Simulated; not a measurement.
# NMR shift of metallic CuPd (Skaergaardite) from a Zeeman field

Aim: the contact shift that conduction electrons give to the nuclei of CuPd (Skaergaardite), and how far it is converged.

Method: DFT, PBE, plane-wave PAW, default files (PAW set soft_2), collinear spin, scalar-relativistic.

### Step 1. The structure

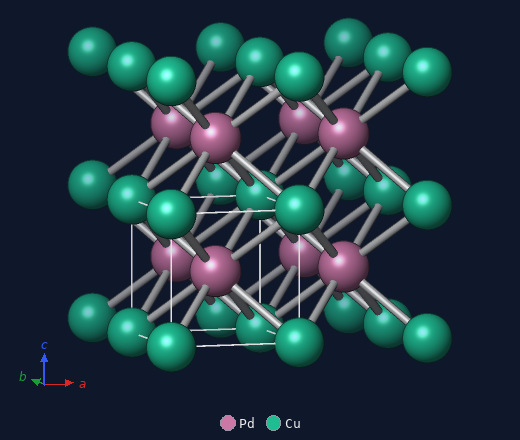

The starting structure, seen slightly off an axis (palladium pink, copper teal). 2×2×2 cells are drawn. Some periodic images of atoms are drawn too.

The cell is an entry of the Crystallography Open Database; it need not be the form that is stable at ambient conditions.

### Step 2. Applying a field to the spins

A field acting on the spins alone polarises the electrons at the Fermi level, and through exchange the cores. The spin density that this leaves at a nucleus gives the contact field (2μ₀/3) μB ρ_s, and its ratio to B is the isotropic contact shift K; the spin-dipolar anisotropy is not included. The field, 300 T, is far above laboratory fields so that the moment stands clear of numerical noise; it splits the spins by 35 meV, against a smearing of 70 meV. The net moment comes from states near the Fermi level, so the mesh must be dense.

input.yaml reads:

```yaml
crystal:
  lattice:
    - [2.988, 0.0, 0.0]
    - [0.0, 2.988, 0.0]
    - [0.0, 0.0, 2.988]
  atoms:
    - { symbol: Pd, position: [0.5, 0.5, 0.5] }
    - { symbol: Cu, position: [0.0, 0.0, 0.0] }
kpoints:
  mp_grid: { grid: [18, 18, 18] }
scf:
  lower_state_search: "off"
  occupations: { method: fermi_dirac, width: 0.07 }
  convergence: { dr2_threshold: 1.0e-10 }
hamiltonian:
  xc: pbe
output:
  efg:
    contact_densities: true
    quadrupole_moments_barn: { Pd: 0.66, Cu: -0.22 }
  forces: false
  dos: { de: 0.02 }
  write_density: true
  write_potential: true
  elf: true
  volumetric_format: npy
magnetization:
  spin_polarized: true
  magnetic_field: 300
```

Launch:

```sh
$ dft run input.yaml --threads 4 --pin off --max-ram 8192MiB --backend cpu --events-out ev --progress --plain --runs-dir out
```

Numbers of over 12 decimals in the logs are rounded to 6 here.

The program printed:

```text
[a pick of lines, long numbers rounded; other set-up, energy and force rows are left out]
Functional definition: PBE
Basis set: ecut = 420 eV, 485 PW (Γ)
Symmetry: 48 space group operations
k-points: 220 of 5832
SCF iter   1: F=—  HF=-13601.273674 eV  |F-HF|=—  |Δ(HF+E_count)|=         —  Δρ=1.09e-1 (↑1.07e-1 ↓1.09e-1)  dr2=1.64e1  dr2_m=4.04e-4  M=0.031 μB ∫|m|=0.031 μB  β_m=1.00  ethr=3.10e-3  ⟨swp⟩=5.6  Hψ=41620  notcnv=0
preconditioner: auto → none  [metal: Δε(μ)=0.003 eV  Ē_g=11.719 eV  σ=0.070 eV  W_gap=0.01  n_scr=6 (ndim 8)  ℏωp=32.9 eV  f_vac=0.000  D(μ)=1.78/eV (n_scr^D=18)  sad-step TF]
SCF iter   2: F=—  HF=-13598.817051 eV  |F-HF|=—  |Δ(HF+E_count)|=    2.46e0  Δρ=5.18e-2 (↑4.99e-2 ↓5.18e-2)  dr2=2.89e0  dr2_m=3.29e-4  M=0.052 μB ∫|m|=0.052 μB  β_m=1.00  ethr=3.10e-3  ⟨swp⟩=2.4  Hψ=22280  notcnv=0  defer=339
SCF iter   3: F=—  HF=-13597.204318 eV  |F-HF|=—  |Δ(HF+E_count)|=    1.61e0  Δρ=6.13e-2 (↑5.35e-2 ↓6.13e-2)  dr2=9.15e-1  dr2_m=6.44e-1  M=1.424 μB ∫|m|=1.424 μB  ethr=3.10e-3  ⟨swp⟩=2.0  Hψ=20095  notcnv=0  defer=382
SCF iter   4: F=—  HF=-13598.204361 eV  |F-HF|=—  |Δ(HF+E_count)|=         —  Δρ=5.40e-2 (↑4.27e-2 ↓5.40e-2)  dr2=7.48e-1  dr2_m=4.01e-1  M=0.282 μB ∫|m|=0.287 μB  β_m=0.30  ethr=2.47e-3  ⟨swp⟩=1.2  Hψ=12237  notcnv=0  defer=337
SCF iter   5: F=—  HF=-13598.350693 eV  |F-HF|=—  |Δ(HF+E_count)|=   1.46e-1  Δρ=5.85e-2 (↑5.39e-2 ↓5.85e-2)  dr2=1.72e0  dr2_m=2.37e-1  M=0.215 μB ∫|m|=0.218 μB  β_m=0.30  ethr=2.02e-3  ⟨swp⟩=2.9  Hψ=17409  notcnv=0  defer=339
SCF iter   6: F=—  HF=-13598.198087 eV  |F-HF|=—  |Δ(HF+E_count)|=   1.53e-1  Δρ=2.60e-2 (↑2.41e-2 ↓2.60e-2)  dr2=3.46e-2  dr2_m=1.33e-1  M=0.174 μB ∫|m|=0.183 μB  β_m=0.30  ethr=2.02e-3  ⟨swp⟩=2.0  Hψ=16305  notcnv=0  defer=384
SCF iter   7: F=—  HF=-13598.232773 eV  |F-HF|=—  |Δ(HF+E_count)|=   3.47e-2  Δρ=2.02e-2 (↑2.02e-2 ↓1.56e-2)  dr2=1.65e-2  dr2_m=7.37e-2  M=0.151 μB ∫|m|=0.162 μB  β_m=0.30  ethr=9.34e-5  ⟨swp⟩=2.0  Hψ=19179  notcnv=0  defer=386
SCF iter   8: F=—  HF=-13598.243877 eV  |F-HF|=—  |Δ(HF+E_count)|=   1.11e-2  Δρ=1.46e-2 (↑1.46e-2 ↓1.23e-2)  dr2=5.51e-3  dr2_m=4.29e-2  M=0.128 μB ∫|m|=0.140 μB  β_m=0.30  ethr=4.45e-5  ⟨swp⟩=1.0  Hψ=10182  notcnv=0  defer=386
SCF iter   9: F=—  HF=-13598.250577 eV  |F-HF|=—  |Δ(HF+E_count)|=   6.70e-3  Δρ=1.06e-2 (↑1.00e-2 ↓1.06e-2)  dr2=2.41e-3  dr2_m=2.53e-2  M=0.111 μB ∫|m|=0.123 μB  β_m=0.56  ethr=1.49e-5  ⟨swp⟩=2.0  Hψ=13897  notcnv=0  defer=386
SCF iter  10: F=—  HF=-13598.268169 eV  |F-HF|=—  |Δ(HF+E_count)|=   1.76e-2  Δρ=1.19e-2 (↑1.19e-2 ↓1.07e-2)  dr2=8.42e-2  dr2_m=7.17e-3  M=0.082 μB ∫|m|=0.092 μB  β_m=0.32  ethr=6.52e-6  ⟨swp⟩=2.0  Hψ=20596  notcnv=0  defer=386  recentre
SCF iter  11: F=—  HF=-13598.258120 eV  |F-HF|=—  |Δ(HF+E_count)|=   1.00e-2  Δρ=4.71e-3 (↑4.71e-3 ↓3.49e-3)  dr2=1.68e-3  dr2_m=3.89e-3  M=0.071 μB ∫|m|=0.080 μB  β_m=0.36  ethr=6.52e-6  ⟨swp⟩=2.0  Hψ=23988  notcnv=0  defer=407
SCF iter  12: F=—  HF=-13598.259059 eV  |F-HF|=—  |Δ(HF+E_count)|=   9.39e-4  Δρ=1.21e-3 (↑5.49e-4 ↓1.21e-3)  dr2=1.21e-4  dr2_m=1.83e-4  M=0.040 μB ∫|m|=0.047 μB  β_m=0.68  ethr=4.53e-6  ⟨swp⟩=1.5  Hψ=12535  notcnv=0  defer=407
SCF iter  13: F=—  HF=-13598.259151 eV  |F-HF|=—  |Δ(HF+E_count)|=   9.12e-5  Δρ=6.59e-4 (↑2.05e-4 ↓6.59e-4)  dr2=8.08e-5  dr2_m=3.41e-5  M=0.035 μB ∫|m|=0.037 μB  β_m=0.84  ethr=3.26e-7  ⟨swp⟩=2.2  Hψ=14481  notcnv=0  defer=407
SCF iter  14: F=—  HF=-13598.259169 eV  |F-HF|=—  |Δ(HF+E_count)|=   1.82e-5  Δρ=1.29e-4 (↑1.29e-4 ↓7.30e-5)  dr2=6.74e-6  dr2_m=5.96e-7  M=0.035 μB ∫|m|=0.035 μB  β_m=0.87  ethr=2.18e-7  ⟨swp⟩=2.2  Hψ=14528  notcnv=0  defer=407
SCF iter  15: F=—  HF=-13598.259169 eV  |F-HF|=—  |Δ(HF+E_count)|=   3.78e-7  Δρ=2.71e-5 (↑1.99e-5 ↓2.71e-5)  dr2=4.09e-7  dr2_m=4.26e-8  M=0.035 μB ∫|m|=0.035 μB  β_m=0.90  ethr=1.82e-8  ⟨swp⟩=1.7  Hψ=12009  notcnv=0  defer=407
SCF iter  16: F=—  HF=-13598.259168 eV  |F-HF|=—  |Δ(HF+E_count)|=   9.71e-7  Δρ=1.28e-6 (↑5.59e-7 ↓1.28e-6)  dr2=4.88e-10  dr2_m=7.99e-11  M=0.035 μB ∫|m|=0.035 μB  β_m=0.92  ethr=1.11e-9  ⟨swp⟩=1.4  Hψ=11064  notcnv=0  defer=407
SCF iter  17: F=-13598.259168 eV  HF=-13598.259168 eV  |F-HF|=2.36e-11  |Δ(HF+E_count)|=  7.46e-11  Δρ=2.53e-7 (↑2.53e-7 ↓1.55e-7)  dr2=2.74e-11  dr2_m=3.11e-12  M=0.035 μB ∫|m|=0.035 μB  β_m=0.94  ethr=1.00e-12  ⟨swp⟩=6.8  Hψ=32303  notcnv=0
SCF iter  18: F=-13598.259168 eV  HF=-13598.259168 eV  |F-HF|=0.00e0  |Δ(HF+E_count)|=  1.82e-12  Δρ=3.20e-8 (↑2.22e-8 ↓3.20e-8)  dr2=4.37e-13  dr2_m=8.55e-14  M=0.035 μB ∫|m|=0.035 μB  ethr=1.00e-12  ⟨swp⟩=1.0  Hψ=22475  notcnv=0
SCF converged after 18 iterations
Magnetization: 0.0351 μB (18.5176 up, 18.4824 down)
Absolute magnetization: 0.0351 μB (∫|ρ↑−ρ↓|, with the PAW one-centre terms)
Per-site moments (μB) at R_I (Å): [(0.018062, 1.067420), (0.016058, 1.067420)]
Free energy (F): -13598.259168 eV
Fermi energy:    17.992670 eV
--- PAW observables at the nuclei: V_zz in 10²¹ V/m², potentials from the cell's mean, atoms counted from 1 ---
  atom   1  Pd V_zz =    +0.000000   η = 0.0000   by run symmetry: forbidden   C_q = +0.0000 MHz
            electrostatic potential = -7253.388495 V   contact ρ = 865648.772431 e/Å³   contact ρ_s (e/Å³): all electrons -0.009561, valence +0.032133
  atom   2  Cu V_zz =    +0.000000   η = 0.0000   by run symmetry: forbidden   C_q = -0.0000 MHz
            electrostatic potential = -3764.911397 V   contact ρ = 147560.598514 e/Å³   contact ρ_s (e/Å³): all electrons +0.010803, valence +0.058368
--- Band table (eV; the first three rows and the last of 440) ---
  k-point 0 ↑: bands = ["-93.7607", "-65.8364", "-51.1366", "-51.1366", "-51.1366", "-31.5324", "-31.5324", "-31.5324", "10.1785", "13.4417", "13.4417", "15.5287", "15.5287", "15.5287", "16.8535", "16.8535", "17.8183", "17.8183", "17.8183", "26.9013", "26.9013", "26.9013", "33.9393", "33.9393"]
  k-point 1 ↑: bands = ["-93.7607", "-65.8362", "-51.1369", "-51.1366", "-51.1366", "-31.5352", "-31.5322", "-31.5322", "10.2382", "13.4654", "13.4721", "15.5281", "15.5281", "15.5443", "16.8291", "16.8632", "17.7624", "17.7624", "17.8012", "26.5113", "27.0238", "27.0238", "33.8960", "34.1215"]
  k-point 2 ↑: bands = ["-93.7607", "-65.8357", "-51.1376", "-51.1366", "-51.1366", "-31.5432", "-31.5316", "-31.5316", "10.4156", "13.5356", "13.5599", "15.5270", "15.5270", "15.5906", "16.7568", "16.8919", "17.6057", "17.6057", "17.7505", "25.5574", "27.3804", "27.3804", "33.7718", "34.2569"]
  k-point 219 ↓: bands = ["-93.7052", "-65.7697", "-51.0896", "-51.0896", "-51.0896", "-31.5569", "-31.5569", "-31.5569", "14.1206", "14.1206", "14.1206", "15.3950", "15.3950", "15.3950", "16.7796", "16.7796", "17.7874", "17.7874", "24.3579", "25.9500", "25.9500", "25.9500", "27.2931", "27.2931"]
```

The job ended after 7.7 s (4 threads of AMD EPYC 7B13 (Zen 3), shared host; peak memory 0.58 GiB).

The moment is 0.0351 μB a cell, a spin susceptibility of 32.7 × 10⁻⁶ emu per mole of atoms. With 7.769 T for 1 e/Å³:

| site | nucleus | contact shift (ppm) | from valence states | rest (mostly cores) |
| --- | --- | --- | --- | --- |
| Pd | 105Pd | -248 | 832 | -1080 |
| Cu | 63Cu | 280 | 1510 | -1230 |

The split depends on the files: semicore shells that they treat as valence count in the first part.

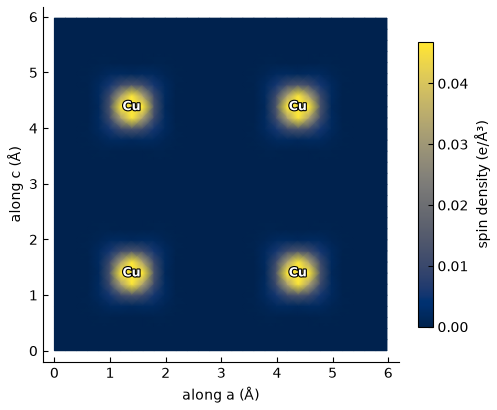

Spin density in the ac plane at fractional y = 0.000, with atoms of Cu within 0.2 Å of it. The map starts off the cell's origin, so that atoms lie inside it.

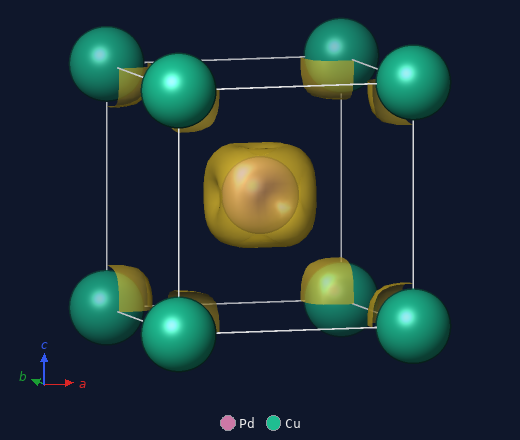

Surface of spin density = 0.0043 e/Å³, which holds about 70 % of the integral of its size.

### Step 3. Is the response linear?

The shift is a ratio that holds only while the moment grows in step with the field, so the field is doubled.

Changes to input.yaml since step 2:

```diff
@@ -21,9 +21,4 @@
   forces: false
-  dos: { de: 0.02 }
-  write_density: true
-  write_potential: true
-  elf: true
-  volumetric_format: npy
 magnetization:
   spin_polarized: true
-  magnetic_field: 300
+  magnetic_field: 600
```

The program printed:

```text
[a pick of lines, long numbers rounded; other set-up, energy and force rows are left out]
[...]
Basis set: ecut = 420 eV, 485 PW (Γ)
[... 1 set-up line as in the run before ...]
k-points: 220 of 5832
[...]
SCF converged after 17 iterations
Magnetization: 0.0670 μB (18.5335 up, 18.4665 down)
Absolute magnetization: 0.0670 μB (∫|ρ↑−ρ↓|, with the PAW one-centre terms)
Per-site moments (μB) at R_I (Å): [(0.034341, 1.067420), (0.030542, 1.067420)]
Free energy (F): -13598.260061 eV
Fermi energy:    17.998305 eV
[...]
atom   1  Pd V_zz =    +0.000000   η = 0.0000   by run symmetry: forbidden   C_q = +0.0000 MHz
[...]
atom   2  Cu V_zz =    -0.000000   η = 0.0000   by run symmetry: forbidden   C_q = +0.0000 MHz
[...]
```

Wall time 5.3 s (4 threads); peak memory 0.56 GiB.

The moment goes from 0.0351 to 0.0670 μB, a factor of 1.91, and the shift of Pd from -248 to -189 ppm. The response is not linear at these fields: Pd moves by +58 ppm, so the values depend on the field used.

### Step 4. How settled the numbers are

Each row names what differs in the settings from the first run, the PAW files staying the same unless named (PBE, default files (PAW set soft_2), mesh 18×18×18, fermi dirac smearing of 0.07 eV, cutoff 420 eV, 300 T). Shifts in ppm; times on 4 threads of AMD EPYC 7B13 (Zen 3), shared host.

| run | time | χ_s (10⁻⁶ emu/mol) | Pd | Cu |
| --- | --- | --- | --- | --- |
| first run | 7.7 s | 32.7 | -248 | 280 |
| fermi dirac 0.15 eV | 7 s | 26.5 | -84 | 452 |
| mesh 9×9×9 | 2 s | 38.8 | 61 | -122 |
| mesh 13×13×13 | 2.8 s | 31.3 | -301 | 228 |
| 2000 T | 5.3 s | 23.0 | 125 | 525 |

### Step 5. Summary of results

```yaml
105pd_contact_shift: -248 ppm
63cu_contact_shift: 280 ppm
spin_susceptibility: 32.7 × 10⁻⁶ emu per mole of atoms
```

The spin part of the Knight shift is -248 ppm on Pd and 280 ppm on Cu in the first run. For its size, with shifts under 60 ppm counted as 60, Cu moves most with the settings. Widening the smearing to 0.15 eV changes the shift of Cu by +173 ppm. No row of the table has a finer mesh on this cell, so the value may still hold a sampling error; the coarser mesh 13×13×13 differs by -52 ppm on Cu. Over the rows of this table on the first cell the shift spans -301 to 125 ppm on Pd and -122 to 525 ppm on Cu. On Pd and Cu the runs differ even in sign. On Pd the cores give a negative part that outweighs the valence part, as is usual where d states carry the induced moment. 2 further runs of this session (failed, refused or on trial settings) are not shown. The orbital shift is left out; on d- and f-block metals such as Pd and Cu it can be large.

[Logs are printed without paths, hosts, clocks, repeated set-up lines and the standing remarks that a program may print on its own settings, such as how far it seeks lower states.]

[Hosts, paths, dates, database ids (printed as entryN), source tags and the programs' standing remarks are cut or masked in the printed files.]
